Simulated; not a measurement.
# Electron–phonon coupling in Tl

Tl, hexagonal, space group P6₃/mmc (No. 194), with a = 3.571 Å and c = 5.671 Å. Computed with PBE: phonons by linear response on 6 × 6 × 3 wavevectors and couplings interpolated to a 36 × 36 × 20 mesh, at the computed lattice constants.

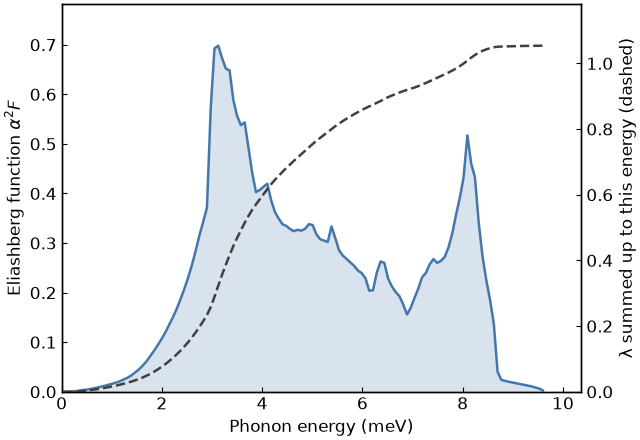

α²F counts the phonons at each energy, weighted by how strongly they scatter electrons at the Fermi level; λ is twice the integral of α²F(ω)/ω. The dashed line ends at λ = 1.05. Half of it comes from phonons under 3.7 meV. The logarithmic mean of the phonon energies, weighted by the coupling, is 3.8 meV. The density of states at the Fermi level is 0.45 per eV, spin and cell.

Spin–orbit coupling is left out; with Tl in the crystal it can change these values noticeably.

The run (DFPT phonons and electron-phonon coupling, PBE, Tl, 2 atoms, k-mesh 18×18×9, cutoff 420 eV, q-mesh 6×6×3, dense mesh 36×36×20) took 5.3 min on 1 × NVIDIA GB200 with 16 threads of Arm Neoverse V2, shared host.
